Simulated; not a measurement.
Single-point calculation, with input and output: C₂H₃I₃Sn

C₂H₃I₃Sn (Sn(vinyl)I3), computed with RKS B97M-V/def2-TZVPP.

The geometry comes from this level: PBE-D4/def2-SVP. Figures and captions count atoms from 1; the log counts them from 0 in places.

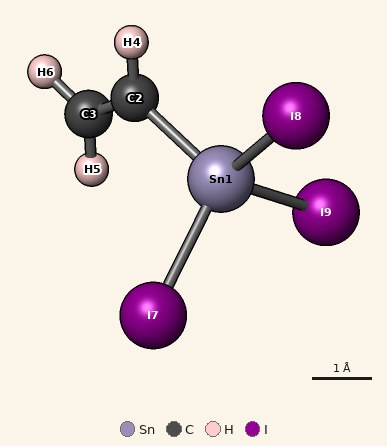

Fig. 1: The structure as given in the input (ball-and-stick view, seen at a tilt; atoms are numbered from 1 in the order of the input). Sticks mark near contacts. Bond lengths as drawn: C–C 1.34 Å, C–H 1.10 to 1.11 Å, C–Sn 2.15 Å and I–Sn 2.71 to 2.72 Å.

The input:
```yaml
crystal:
  periodic: [false, false, false]
  atoms:
    - {symbol: Sn, position_ang: [-0.179539, 0.321624, -1.247754]}
    - {symbol: C, position_ang: [-0.200954, 0.331259, 0.907011]}
    - {symbol: C, position_ang: [0.367640, -0.646625, 1.627018]}
    - {symbol: H, position_ang: [-0.710918, 1.194762, 1.368988]}
    - {symbol: H, position_ang: [0.878524, -1.512261, 1.171009]}
    - {symbol: H, position_ang: [0.347140, -0.625515, 2.731788]}
    - {symbol: I, position_ang: [2.372901, 0.302479, -2.184788]}
    - {symbol: I, position_ang: [-1.460432, 2.534552, -2.159867]}
    - {symbol: I, position_ang: [-1.414363, -1.900255, -2.213427]}
basis:
  gaussian: {orbitals: def2-TZVPP}
hamiltonian: {xc: {name: B97M-V}}
output: {forces: true}
```

Machine: 2 CPU threads, shared host.

Command:
```bash
dft run in.yaml --threads 2 --pin off --events-out ev --progress --plain --max-ram 32768MiB --backend cuda --devices 0, --max-vram 18GiB
```

Log:
```
Functional definition: B97M-V
  name "B97M-V"
  cite "Mardirossian & Head-Gordon, J. Chem. Phys. 142, 074111 (2015) doi:10.1063/1.4907719"
  cite "Becke, J. Chem. Phys. 107, 8554 (1997) doi:10.1063/1.475007"
  cite "Vydrov & Van Voorhis, J. Chem. Phys. 133, 244103 (2010) doi:10.1063/1.3521275"
  # Of w^i u^j: cxij and so on, Table III.
  parameter cx00 = 1.000
  parameter cx01 = 1.308
  parameter cx02 = 1.901
  parameter cx10 = 0.416
  parameter cx11 = 3.070
  parameter css00 = 1.000
  parameter css02 = -1.855
  parameter css10 = -5.668
  parameter css32 = -20.497
  parameter css42 = -20.364
  parameter cos00 = 1.000
  parameter cos01 = 1.573
  parameter cos03 = -6.298
  parameter cos10 = 2.535
  parameter cos32 = -6.427
  parameter b = 6.0
  parameter c = 0.01
  gx(w, u) = cx00 + cx01*u + cx02*u^2 + (cx10 + cx11*u)*w
  gss(w, u) = css00 + css02*u^2 + css10*w + (css32*w^3 + css42*w^4)*u^2
  gos(w, u) = cos00 + cos01*u + cos03*u^3 + cos10*w + cos32*w^3*u^2
  exchange = spin_sum(e_x_unif_s*gx(b97_w, b97_u_x))
  correlation = spin_sum(e_c_pw_mod_same_spin*gss(b97_w, b97_u_same))
      + integral(e_c_pw_mod_opposite_spin*gos(b97_w_opposite, b97_u_opposite)) + vv10(b, c)
2026 factors; their error is unknown
mean field evaluation 1: about -32252.2021 eV, gradient 5.5e1 eV
mean field evaluation 2: about -32197.3710 eV, gradient 1.2e2 eV
mean field evaluation 4: about -32260.1349 eV, gradient 1.1e1 eV
mean field evaluation 8: about -32260.3965 eV, gradient 1.9e-1 eV
mean field evaluation 16: about -32260.3661 eV, gradient 9.1e-4 eV
mean field -32260.36607160 eV, -1185.5465862697 hartree, gradient 6.1e-5 eV, S^2 0.000000; 0 other end points of the search recorded, 0 dependent functions left out
the calculation of the forces begins
reference -32260.36613947 eV, -1185.5465887641 hartree; 56, 56 occupied and 248, 248 virtual orbitals, 2026 factors
Total energy: -32260.36613947 eV, -1185.5465887641 hartree
Atom 0 at    -0.179539     0.321624    -1.247754 Å, force     0.018793    -0.035206     0.097525 eV/Å
Atom 1 at    -0.200954     0.331259     0.907011 Å, force     0.140619    -0.243960     0.422354 eV/Å
Atom 2 at     0.367640    -0.646625     1.627018 Å, force    -0.174660     0.295133    -0.077449 eV/Å
Atom 3 at    -0.710918     1.194762     1.368988 Å, force     0.371995    -0.631168    -0.221881 eV/Å
Atom 4 at     0.878524    -1.512261     1.171009 Å, force    -0.381824     0.649547     0.305330 eV/Å
Atom 5 at     0.347140    -0.625515     2.731788 Å, force     0.027711    -0.036858    -0.791567 eV/Å
Atom 6 at     2.372901     0.302479    -2.184788 Å, force    -0.223765     0.000655     0.085253 eV/Å
Atom 7 at    -1.460432     2.534552    -2.159867 Å, force     0.111847    -0.193125     0.092508 eV/Å
Atom 8 at    -1.414363    -1.900255    -2.213427 Å, force     0.109282     0.194983     0.087926 eV/Å
Dipole moment:     0.021618    -0.042775     0.503028 e Å
```

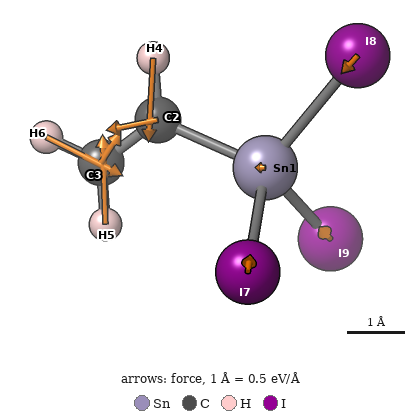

Fig. 2: Forces on the atoms as orange arrows (ball-and-stick view, seen at a tilt; atoms are numbered from 1 in the order of the input). The largest act on H5 (0.81 eV/Å); H6 (0.79 eV/Å); H4 (0.77 eV/Å); C2 (0.51 eV/Å), among others. The geometry is not a stationary point of this energy.

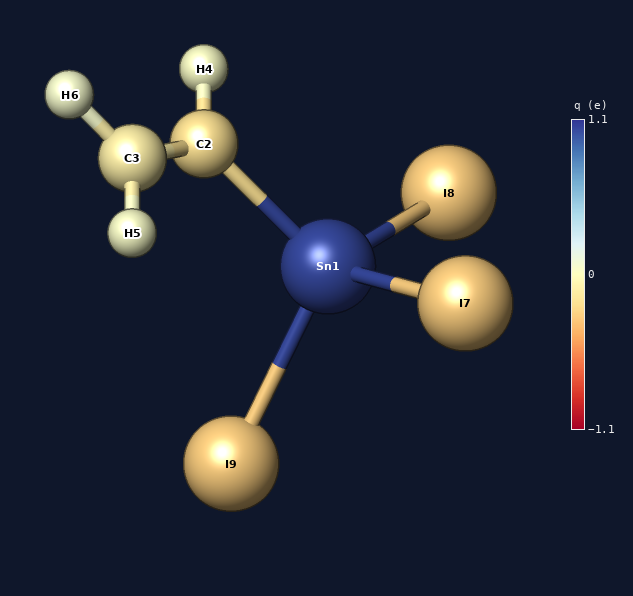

Fig. 3: Mulliken charges, as the colour of each atom (ball-and-stick view, seen at a tilt; atoms are numbered from 1 in the order of the input). By element: Sn +1.03, C −0.19 to −0.09, H +0.03 to +0.06 and I −0.29 e.

Summary:

- outcome: converged
- total energy: −32260.3661 eV
- SCF solution under orbital rotations: stable
- largest force (length of the vector): 0.813 eV/Å
- dipole moment: 2.43 D
- wall time: 19 s (CPU time 12 s; the host was busy)
- peak memory: 0.96 GiB

Hardware used: one NVIDIA H100 GPU, with 2 threads of AMD EPYC 7R13. The machine and GPU were shared with other jobs. The program was a development build.
